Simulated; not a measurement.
**ZrHCl (triplet): PBE, r2SCAN, B97M-V, PBE0, B3LYP over vertical spin and charge gaps and displaced geometries, def2-SVP**

How well do these functionals follow the top wave-function level for ZrHCl (triplet) over vertical spin and charge gaps and displaced geometries?

Program: an electronic-structure code, Gaussian basis. Level of theory: def2-SVP, all electrons in the functionals. These are calculated values, not measurements.

To be run: PBE, r2SCAN, B97M-V, PBE0, B3LYP, at charge 0, triplet; charge 0, singlet; charge 0, quintet; charge 1, doublet; charge 1, quartet; displaced geometry v1; displaced geometry v2 (not every functional at every point).

27 further runs of the same task are left out: 9 for a known fault of the program, 6 that didn't finish, 12 set aside as unsound or not needed.

### 1 The system

The geometry is a PBE0/def2-TZVP stationary point (not a proven minimum). No spin-orbit coupling is included. Elements past krypton take def2 core potentials.

3 atoms, charge 0, spin multiplicity 3.

Atoms are counted from 1 here; the program's logs count them from 0.

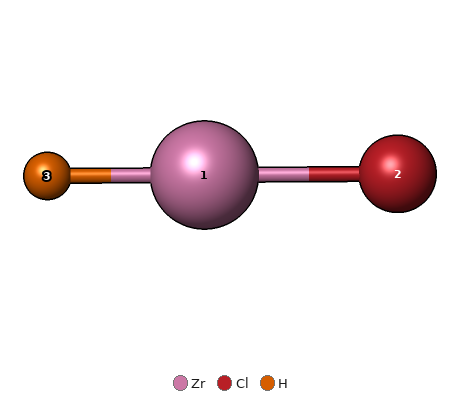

The structure; zirconium pink, chlorine red, hydrogen orange; atoms are numbered from 1 in the order of the file.

Geometry (Å):

```xyz
3
charge 0, multiplicity 3
Zr    0.0000    0.0000    0.1487
Cl    0.0000    0.0000   -2.2304
H     0.0000    0.0000    2.0816
```

No dispersion term is added; B97M-V holds VV10 nonlocal correlation. B3LYP takes the VWN-RPA correlation.

The geometry shown and the zero of energy belong to the point charge 0, triplet. The yardstick, UCCSD(T), and other wave-function levels (R restricted, U unrestricted, valence and pair active spaces) come from earlier runs.

### 2 PBE, charge 0, triplet

Contents of in.yaml:

```yaml
crystal:
  periodic: [false, false, false]
  atoms:
    - {symbol: Zr, position_ang: [0.000000, 0.000000, 0.148733]}
    - {symbol: Cl, position_ang: [0.000000, 0.000000, -2.230367]}
    - {symbol: H, position_ang: [0.000000, 0.000000, 2.081633]}
basis:
  gaussian: {orbitals: def2-SVP}
magnetization: {spin_polarized: true, initial_magnetization: 2}
hamiltonian: {xc: {name: PBE}}
output: {orbitals: {seedname: orbitals}}
```

Command:

```sh
$ dft run in.yaml --threads 1 --pin off --events-out ev --progress --plain --max-ram 2393MiB
```

The log of the run, shortened:

```text
Functional definition: PBE
  name "PBE"
  cite "Perdew, Burke & Ernzerhof, Phys. Rev. Lett. 77, 3865 (1996) doi:10.1103/PhysRevLett.77.3865"
  parent pbe
[...]
531 factors; their error is unknown
[...]
mean field -13809.07271680 eV, -507.4740622168 hartree, gradient 8.3e-6 eV, S^2 2.004419; 10 other end points of the search recorded, 0 dependent functions left out
reference -13809.07276981 eV, -507.4740641648 hartree; 16, 14 occupied and 38, 40 virtual orbitals, 531 factors
Total energy: -13809.07276981 eV, -507.4740641648 hartree
```

It took 10 s on 1 thread of Arm Neoverse V2, shared host.

From the report: ⟨S²⟩ of the determinant 2.004 (pure triplet: 2.00).

### 3 PBE, charge 0, singlet

in.yaml: that of step 2 with these lines changed.

```diff
@@ -8,3 +8,3 @@
   gaussian: {orbitals: def2-SVP}
-magnetization: {spin_polarized: true, initial_magnetization: 2}
+magnetization: {spin_polarized: true, initial_magnetization: 0}
 hamiltonian: {xc: {name: PBE}}
```

Launched as before.

The log of the run, shortened:

```text
Functional definition: PBE
  name "PBE"
  cite "Perdew, Burke & Ernzerhof, Phys. Rev. Lett. 77, 3865 (1996) doi:10.1103/PhysRevLett.77.3865"
  parent pbe
[...]
531 factors; their error is unknown
[...]
mean field -13808.94704730 eV, -507.4694439479 hartree, gradient 1.3e-5 eV, S^2 0.957673; 16 other end points of the search recorded, 0 dependent functions left out
reference -13808.94709890 eV, -507.4694458442 hartree; 15, 15 occupied and 39, 39 virtual orbitals, 531 factors
Total energy: -13808.94709890 eV, -507.4694458442 hartree
```

Wall time 20 s (1 thread of Arm Neoverse V2, shared host).

From the report: ⟨S²⟩ of the determinant 0.958 (pure singlet: 0.00). The determinant is far from a pure spin state, so its energy mixes those of several spin states (harmless only where they are near-degenerate, as at dissociation).

From charge 0, triplet: +12.1 kJ/mol.

### 4 PBE, charge 0, quintet

in.yaml: that of step 3 with these lines changed.

```diff
@@ -8,3 +8,3 @@
   gaussian: {orbitals: def2-SVP}
-magnetization: {spin_polarized: true, initial_magnetization: 0}
+magnetization: {spin_polarized: true, initial_magnetization: 4}
 hamiltonian: {xc: {name: PBE}}
```

The command is unchanged.

The log of the run, shortened:

```text
Functional definition: PBE
  name "PBE"
  cite "Perdew, Burke & Ernzerhof, Phys. Rev. Lett. 77, 3865 (1996) doi:10.1103/PhysRevLett.77.3865"
  parent pbe
[...]
531 factors; their error is unknown
[...]
mean field -13806.15474846 eV, -507.3668288581 hartree, gradient 7.4e-6 eV, S^2 6.003341; 15 other end points of the search recorded, 0 dependent functions left out
reference -13806.15480242 eV, -507.3668308410 hartree; 17, 13 occupied and 37, 41 virtual orbitals, 531 factors
Total energy: -13806.15480242 eV, -507.3668308410 hartree
```

It took 22 s on 1 thread of Arm Neoverse V2, shared host.

From the report: ⟨S²⟩ of the determinant 6.003 (pure quintet: 6.00).

From charge 0, triplet: +281.5 kJ/mol.

### 5 PBE, charge 1, doublet

in.yaml: that of step 4 with these lines changed.

```diff
@@ -8,3 +8,4 @@
   gaussian: {orbitals: def2-SVP}
-magnetization: {spin_polarized: true, initial_magnetization: 4}
+total_charge: 1
+magnetization: {spin_polarized: true, initial_magnetization: 1}
 hamiltonian: {xc: {name: PBE}}
```

Same command.

The log of the run, shortened:

```text
Functional definition: PBE
  name "PBE"
  cite "Perdew, Burke & Ernzerhof, Phys. Rev. Lett. 77, 3865 (1996) doi:10.1103/PhysRevLett.77.3865"
  parent pbe
[...]
531 factors; their error is unknown
[...]
mean field -13801.37622466 eV, -507.1912213475 hartree, gradient 4.5e-6 eV, S^2 0.755420; 10 other end points of the search recorded, 0 dependent functions left out
reference -13801.37628631 eV, -507.1912236130 hartree; 15, 14 occupied and 39, 40 virtual orbitals, 531 factors
Total energy: -13801.37628631 eV, -507.1912236130 hartree
```

Run time: 16 s. Hardware: 1 thread of Arm Neoverse V2, shared host.

From the report: ⟨S²⟩ of the determinant 0.755 (pure doublet: 0.75).

From charge 0, triplet: +742.6 kJ/mol.

### 6 PBE, charge 1, quartet

in.yaml: that of step 5 with these lines changed.

```diff
@@ -9,3 +9,3 @@
 total_charge: 1
-magnetization: {spin_polarized: true, initial_magnetization: 1}
+magnetization: {spin_polarized: true, initial_magnetization: 3}
 hamiltonian: {xc: {name: PBE}}
```

Launched as before.

The log of the run, shortened:

```text
Functional definition: PBE
  name "PBE"
  cite "Perdew, Burke & Ernzerhof, Phys. Rev. Lett. 77, 3865 (1996) doi:10.1103/PhysRevLett.77.3865"
  parent pbe
[...]
531 factors; their error is unknown
[...]
mean field -13799.58776303 eV, -507.1254965950 hartree, gradient 3.0e-6 eV, S^2 3.756023; 17 other end points of the search recorded, 0 dependent functions left out
reference -13799.58782100 eV, -507.1254987251 hartree; 16, 13 occupied and 38, 41 virtual orbitals, 531 factors
Total energy: -13799.58782100 eV, -507.1254987251 hartree
```

Run time: 27 s. Hardware: 1 thread of Arm Neoverse V2, shared host.

From the report: ⟨S²⟩ of the determinant 3.756 (pure quartet: 3.75).

From charge 0, triplet: +915.2 kJ/mol.

### 7 PBE, displaced geometry v1

Contents of in.yaml:

```yaml
crystal:
  periodic: [false, false, false]
  atoms:
    - {symbol: Zr, position_ang: [-0.015433, -0.009008, 0.170373]}
    - {symbol: Cl, position_ang: [-0.016266, -0.025151, -2.219880]}
    - {symbol: H, position_ang: [0.031698, 0.034159, 2.049507]}
basis:
  gaussian: {orbitals: def2-SVP}
magnetization: {spin_polarized: true, initial_magnetization: 2}
hamiltonian: {xc: {name: PBE}}
output: {orbitals: {seedname: orbitals}}
```

Same command.

The log of the run, shortened:

```text
Functional definition: PBE
  name "PBE"
  cite "Perdew, Burke & Ernzerhof, Phys. Rev. Lett. 77, 3865 (1996) doi:10.1103/PhysRevLett.77.3865"
  parent pbe
[...]
531 factors; their error is unknown
[...]
mean field -13809.05996082 eV, -507.4735934430 hartree, gradient 4.0e-6 eV, S^2 2.004417; 20 other end points of the search recorded, 0 dependent functions left out
reference -13809.06001363 eV, -507.4735953840 hartree; 16, 14 occupied and 38, 40 virtual orbitals, 531 factors
Total energy: -13809.06001363 eV, -507.4735953840 hartree
```

It took 29 s on 1 thread of Arm Neoverse V2, shared host.

From the report: ⟨S²⟩ of the determinant 2.004 (pure triplet: 2.00).

From charge 0, triplet: +1.2 kJ/mol.

### 8 PBE, displaced geometry v2

Contents of in.yaml:

```yaml
crystal:
  periodic: [false, false, false]
  atoms:
    - {symbol: Zr, position_ang: [0.084376, 0.005225, 0.143731]}
    - {symbol: Cl, position_ang: [-0.080498, 0.013599, -2.223775]}
    - {symbol: H, position_ang: [-0.003878, -0.018825, 2.080044]}
basis:
  gaussian: {orbitals: def2-SVP}
magnetization: {spin_polarized: true, initial_magnetization: 2}
hamiltonian: {xc: {name: PBE}}
output: {orbitals: {seedname: orbitals}}
```

The command is unchanged.

The log of the run, shortened:

```text
Functional definition: PBE
  name "PBE"
  cite "Perdew, Burke & Ernzerhof, Phys. Rev. Lett. 77, 3865 (1996) doi:10.1103/PhysRevLett.77.3865"
  parent pbe
[...]
531 factors; their error is unknown
[...]
mean field -13809.08655841 eV, -507.4745708867 hartree, gradient 5.5e-6 eV, S^2 2.004572; 10 other end points of the search recorded, 0 dependent functions left out
reference -13809.08661151 eV, -507.4745728380 hartree; 16, 14 occupied and 38, 40 virtual orbitals, 531 factors
Total energy: -13809.08661151 eV, -507.4745728380 hartree
```

Wall time 24 s (1 thread of Arm Neoverse V2, shared host).

From the report: ⟨S²⟩ of the determinant 2.005 (pure triplet: 2.00).

From charge 0, triplet: -1.3 kJ/mol.

### 9 r2SCAN, charge 0, triplet

Contents of in.yaml:

```yaml
crystal:
  periodic: [false, false, false]
  atoms:
    - {symbol: Zr, position_ang: [0.000000, 0.000000, 0.148733]}
    - {symbol: Cl, position_ang: [0.000000, 0.000000, -2.230367]}
    - {symbol: H, position_ang: [0.000000, 0.000000, 2.081633]}
basis:
  gaussian: {orbitals: def2-SVP}
magnetization: {spin_polarized: true, initial_magnetization: 2}
hamiltonian: {xc: {name: r2SCAN}}
output: {forces: true}
```

Same command.

The log of the run:

```text
Functional definition: r2SCAN
  name "r2SCAN"
  cite "Furness, Kaplan, Ning, Perdew & Sun, J. Phys. Chem. Lett. 11, 8208 (2020) doi:10.1021/acs.jpclett.0c02405"
  cite "Furness, Kaplan, Ning, Perdew & Sun, J. Phys. Chem. Lett. 11, 9248 (2020) doi:10.1021/acs.jpclett.0c03077"
  parent r2scan
  parameter k0 = 0.174
  parameter k1 = 0.065
  parameter a1 = 4.9479
  exchange = r2scan_x(k0 = k0, k1 = k1, a1 = a1)
  correlation = r2scan_c
531 factors; their error is unknown
mean field evaluation 1: about -13811.5371 eV, gradient 1.2e1 eV
mean field evaluation 2: about -13809.9192 eV, gradient 1.9e1 eV
mean field evaluation 4: about -13813.9804 eV, gradient 1.8e0 eV
mean field evaluation 8: about -13814.0213 eV, gradient 1.4e-1 eV
mean field evaluation 16: about -13813.9966 eV, gradient 1.2e-3 eV
mean field evaluation 32: about -13813.0226 eV, gradient 1.1e0 eV
mean field evaluation 64: about -13812.8007 eV, gradient 3.1e-1 eV
mean field evaluation 96: about -13813.9966 eV, gradient 7.7e-5 eV
mean field evaluation 128: about -13813.9428 eV, gradient 1.3e0 eV
mean field -13813.99674105 eV, -507.6550167702 hartree, gradient 6.7e-6 eV, S^2 2.005999; 10 other end points of the search recorded, 0 dependent functions left out
the calculation of the forces begins
reference -13813.99678073 eV, -507.6550182286 hartree; 16, 14 occupied and 38, 40 virtual orbitals, 531 factors
Total energy: -13813.99678073 eV, -507.6550182286 hartree
Atom 0 at     0.000000     0.000000     0.148733 Å, force    -0.000000     0.000000     0.183785 eV/Å
Atom 1 at     0.000000     0.000000    -2.230367 Å, force     0.000000     0.000000    -0.167495 eV/Å
Atom 2 at     0.000000     0.000000     2.081633 Å, force     0.000000    -0.000000    -0.016290 eV/Å
Dipole moment:    -0.000000    -0.000000    -0.015609 e Å
```

Wall time 35 s (1 thread of Arm Neoverse V2, shared host).

From the report: ⟨S²⟩ of the determinant 2.006 (pure triplet: 2.00).

### 10 r2SCAN, charge 0, singlet

in.yaml: that of step 9 with these lines changed.

```diff
@@ -8,4 +8,3 @@
   gaussian: {orbitals: def2-SVP}
-magnetization: {spin_polarized: true, initial_magnetization: 2}
+magnetization: {spin_polarized: true, initial_magnetization: 0}
 hamiltonian: {xc: {name: r2SCAN}}
-output: {forces: true}
```

Same command.

The log of the run, shortened:

```text
Functional definition: r2SCAN
  name "r2SCAN"
  cite "Furness, Kaplan, Ning, Perdew & Sun, J. Phys. Chem. Lett. 11, 8208 (2020) doi:10.1021/acs.jpclett.0c02405"
  cite "Furness, Kaplan, Ning, Perdew & Sun, J. Phys. Chem. Lett. 11, 9248 (2020) doi:10.1021/acs.jpclett.0c03077"
  parent r2scan
[...]
531 factors; their error is unknown
[...]
mean field -13813.81574442 eV, -507.6483652667 hartree, gradient 9.2e-6 eV, S^2 0.982849; 11 other end points of the search recorded, 0 dependent functions left out
reference -13813.81578174 eV, -507.6483666384 hartree; 15, 15 occupied and 39, 39 virtual orbitals, 531 factors
Total energy: -13813.81578174 eV, -507.6483666384 hartree
```

Run time: 39 s. Hardware: 1 thread of Arm Neoverse V2, shared host.

From the report: ⟨S²⟩ of the determinant 0.983 (pure singlet: 0.00). The determinant is far from a pure spin state, so its energy mixes those of several spin states (harmless only where they are near-degenerate, as at dissociation).

From charge 0, triplet: +17.5 kJ/mol.

### 11 r2SCAN, charge 0, quintet

in.yaml: that of step 10 with these lines changed.

```diff
@@ -8,3 +8,4 @@
   gaussian: {orbitals: def2-SVP}
-magnetization: {spin_polarized: true, initial_magnetization: 0}
+magnetization: {spin_polarized: true, initial_magnetization: 4}
 hamiltonian: {xc: {name: r2SCAN}}
+output: {forces: true}
```

Same command.

The log of the run:

```text
Functional definition: r2SCAN
  name "r2SCAN"
  cite "Furness, Kaplan, Ning, Perdew & Sun, J. Phys. Chem. Lett. 11, 8208 (2020) doi:10.1021/acs.jpclett.0c02405"
  cite "Furness, Kaplan, Ning, Perdew & Sun, J. Phys. Chem. Lett. 11, 9248 (2020) doi:10.1021/acs.jpclett.0c03077"
  parent r2scan
  parameter k0 = 0.174
  parameter k1 = 0.065
  parameter a1 = 4.9479
  exchange = r2scan_x(k0 = k0, k1 = k1, a1 = a1)
  correlation = r2scan_c
531 factors; their error is unknown
mean field evaluation 1: about -13808.1296 eV, gradient 1.5e1 eV
mean field evaluation 2: about -13806.8696 eV, gradient 2.3e1 eV
mean field evaluation 4: about -13810.6840 eV, gradient 4.9e0 eV
mean field evaluation 8: about -13810.8598 eV, gradient 1.5e-1 eV
mean field evaluation 16: about -13811.0955 eV, gradient 1.1e-1 eV
mean field evaluation 32: about -13810.2359 eV, gradient 2.0e0 eV
mean field evaluation 64: about -13810.7809 eV, gradient 4.4e0 eV
mean field evaluation 96: about -13810.9227 eV, gradient 3.6e-4 eV
mean field evaluation 128: about -13810.9438 eV, gradient 3.6e-1 eV
mean field evaluation 160: about -13810.8828 eV, gradient 2.6e0 eV
mean field -13811.09590270 eV, -507.5484129273 hartree, gradient 3.5e-6 eV, S^2 6.004837; 12 other end points of the search recorded, 0 dependent functions left out
the calculation of the forces begins
reference -13811.09594668 eV, -507.5484145434 hartree; 17, 13 occupied and 37, 41 virtual orbitals, 531 factors
Total energy: -13811.09594668 eV, -507.5484145434 hartree
Atom 0 at     0.000000     0.000000     0.148733 Å, force     0.000062     0.000049    -1.038401 eV/Å
Atom 1 at     0.000000     0.000000    -2.230367 Å, force    -0.000027    -0.000022    -0.151717 eV/Å
Atom 2 at     0.000000     0.000000     2.081633 Å, force    -0.000034    -0.000027     1.190118 eV/Å
Dipole moment:    -0.000081    -0.000122     0.780709 e Å
```

It took 53 s on 1 thread of Arm Neoverse V2, shared host.

From the report: ⟨S²⟩ of the determinant 6.005 (pure quintet: 6.00).

From charge 0, triplet: +279.9 kJ/mol.

### 12 r2SCAN, charge 1, doublet

in.yaml: that of step 11 with these lines changed.

```diff
@@ -8,4 +8,4 @@
   gaussian: {orbitals: def2-SVP}
-magnetization: {spin_polarized: true, initial_magnetization: 4}
+total_charge: 1
+magnetization: {spin_polarized: true, initial_magnetization: 1}
 hamiltonian: {xc: {name: r2SCAN}}
-output: {forces: true}
```

Same command.

The log of the run, shortened:

```text
Functional definition: r2SCAN
  name "r2SCAN"
  cite "Furness, Kaplan, Ning, Perdew & Sun, J. Phys. Chem. Lett. 11, 8208 (2020) doi:10.1021/acs.jpclett.0c02405"
  cite "Furness, Kaplan, Ning, Perdew & Sun, J. Phys. Chem. Lett. 11, 9248 (2020) doi:10.1021/acs.jpclett.0c03077"
  parent r2scan
[...]
531 factors; their error is unknown
[...]
mean field -13806.15644774 eV, -507.3668913055 hartree, gradient 6.9e-6 eV, S^2 0.758879; 11 other end points of the search recorded, 0 dependent functions left out
reference -13806.15648677 eV, -507.3668927399 hartree; 15, 14 occupied and 39, 40 virtual orbitals, 531 factors
Total energy: -13806.15648677 eV, -507.3668927399 hartree
```

It took 36 s on 1 thread of Arm Neoverse V2, shared host.

From the report: ⟨S²⟩ of the determinant 0.759 (pure doublet: 0.75).

From charge 0, triplet: +756.5 kJ/mol.

### 13 r2SCAN, charge 1, quartet

in.yaml: that of step 12 with these lines changed.

```diff
@@ -9,3 +9,3 @@
 total_charge: 1
-magnetization: {spin_polarized: true, initial_magnetization: 1}
+magnetization: {spin_polarized: true, initial_magnetization: 3}
 hamiltonian: {xc: {name: r2SCAN}}
```

Launched as before.

The log of the run, shortened:

```text
Functional definition: r2SCAN
  name "r2SCAN"
  cite "Furness, Kaplan, Ning, Perdew & Sun, J. Phys. Chem. Lett. 11, 8208 (2020) doi:10.1021/acs.jpclett.0c02405"
  cite "Furness, Kaplan, Ning, Perdew & Sun, J. Phys. Chem. Lett. 11, 9248 (2020) doi:10.1021/acs.jpclett.0c03077"
  parent r2scan
[...]
531 factors; their error is unknown
[...]
mean field -13804.42247700 eV, -507.3031690562 hartree, gradient 1.6e-6 eV, S^2 3.758159; 15 other end points of the search recorded, 0 dependent functions left out
reference -13804.42250690 eV, -507.3031701551 hartree; 16, 13 occupied and 38, 41 virtual orbitals, 531 factors
Total energy: -13804.42250690 eV, -507.3031701551 hartree
```

It took 74 s on 1 thread of Arm Neoverse V2, shared host.

From the report: ⟨S²⟩ of the determinant 3.758 (pure quartet: 3.75).

From charge 0, triplet: +923.8 kJ/mol.

### 14 r2SCAN, displaced geometry v1

Contents of in.yaml:

```yaml
crystal:
  periodic: [false, false, false]
  atoms:
    - {symbol: Zr, position_ang: [-0.015433, -0.009008, 0.170373]}
    - {symbol: Cl, position_ang: [-0.016266, -0.025151, -2.219880]}
    - {symbol: H, position_ang: [0.031698, 0.034159, 2.049507]}
basis:
  gaussian: {orbitals: def2-SVP}
magnetization: {spin_polarized: true, initial_magnetization: 2}
hamiltonian: {xc: {name: r2SCAN}}
output: {forces: true}
```

The command is unchanged.

The log of the run:

```text
Functional definition: r2SCAN
  name "r2SCAN"
  cite "Furness, Kaplan, Ning, Perdew & Sun, J. Phys. Chem. Lett. 11, 8208 (2020) doi:10.1021/acs.jpclett.0c02405"
  cite "Furness, Kaplan, Ning, Perdew & Sun, J. Phys. Chem. Lett. 11, 9248 (2020) doi:10.1021/acs.jpclett.0c03077"
  parent r2scan
  parameter k0 = 0.174
  parameter k1 = 0.065
  parameter a1 = 4.9479
  exchange = r2scan_x(k0 = k0, k1 = k1, a1 = a1)
  correlation = r2scan_c
531 factors; their error is unknown
mean field evaluation 1: about -13811.5368 eV, gradient 1.3e1 eV
mean field evaluation 2: about -13810.5908 eV, gradient 1.8e1 eV
mean field evaluation 4: about -13813.9667 eV, gradient 1.8e0 eV
mean field evaluation 8: about -13814.0106 eV, gradient 1.6e-1 eV
mean field evaluation 16: about -13813.9870 eV, gradient 5.7e-3 eV
mean field evaluation 32: about -13813.9886 eV, gradient 1.2e-1 eV
mean field evaluation 64: about -13813.9870 eV, gradient 1.6e-5 eV
mean field evaluation 96: about -13812.7840 eV, gradient 3.2e-1 eV
mean field evaluation 128: about -13813.2968 eV, gradient 1.6e0 eV
mean field evaluation 160: about -13813.9873 eV, gradient 8.6e-4 eV
mean field evaluation 192: about -13812.8081 eV, gradient 4.3e-1 eV
mean field -13813.98730955 eV, -507.6546701692 hartree, gradient 1.5e-6 eV, S^2 2.005928; 14 other end points of the search recorded, 0 dependent functions left out
the calculation of the forces begins
reference -13813.98734925 eV, -507.6546716281 hartree; 16, 14 occupied and 38, 40 virtual orbitals, 531 factors
Total energy: -13813.98734925 eV, -507.6546716281 hartree
Atom 0 at    -0.015433    -0.009008     0.170373 Å, force    -0.060295    -0.042157    -0.398919 eV/Å
Atom 1 at    -0.016266    -0.025151    -2.219880 Å, force     0.021215     0.013384    -0.081880 eV/Å
Atom 2 at     0.031698     0.034159     2.049507 Å, force     0.039080     0.028773     0.480799 eV/Å
Dipole moment:    -0.017542    -0.011258     0.038024 e Å
```

Wall time 1.7 min (1 thread of Arm Neoverse V2, shared host).

From the report: ⟨S²⟩ of the determinant 2.006 (pure triplet: 2.00).

From charge 0, triplet: +0.9 kJ/mol.

### 15 r2SCAN, displaced geometry v2

Contents of in.yaml:

```yaml
crystal:
  periodic: [false, false, false]
  atoms:
    - {symbol: Zr, position_ang: [0.084376, 0.005225, 0.143731]}
    - {symbol: Cl, position_ang: [-0.080498, 0.013599, -2.223775]}
    - {symbol: H, position_ang: [-0.003878, -0.018825, 2.080044]}
basis:
  gaussian: {orbitals: def2-SVP}
magnetization: {spin_polarized: true, initial_magnetization: 2}
hamiltonian: {xc: {name: r2SCAN}}
```

Same command.

The log of the run, shortened:

```text
Functional definition: r2SCAN
  name "r2SCAN"
  cite "Furness, Kaplan, Ning, Perdew & Sun, J. Phys. Chem. Lett. 11, 8208 (2020) doi:10.1021/acs.jpclett.0c02405"
  cite "Furness, Kaplan, Ning, Perdew & Sun, J. Phys. Chem. Lett. 11, 9248 (2020) doi:10.1021/acs.jpclett.0c03077"
  parent r2scan
[...]
531 factors; their error is unknown
[...]
mean field -13814.00816717 eV, -507.6554366724 hartree, gradient 7.3e-6 eV, S^2 2.006190; 15 other end points of the search recorded, 0 dependent functions left out
reference -13814.00820693 eV, -507.6554381337 hartree; 16, 14 occupied and 38, 40 virtual orbitals, 531 factors
Total energy: -13814.00820693 eV, -507.6554381337 hartree
```

It took 73 s on 1 thread of Arm Neoverse V2, shared host.

From the report: ⟨S²⟩ of the determinant 2.006 (pure triplet: 2.00).

From charge 0, triplet: -1.1 kJ/mol.

(Continued in part 2 of 3.)
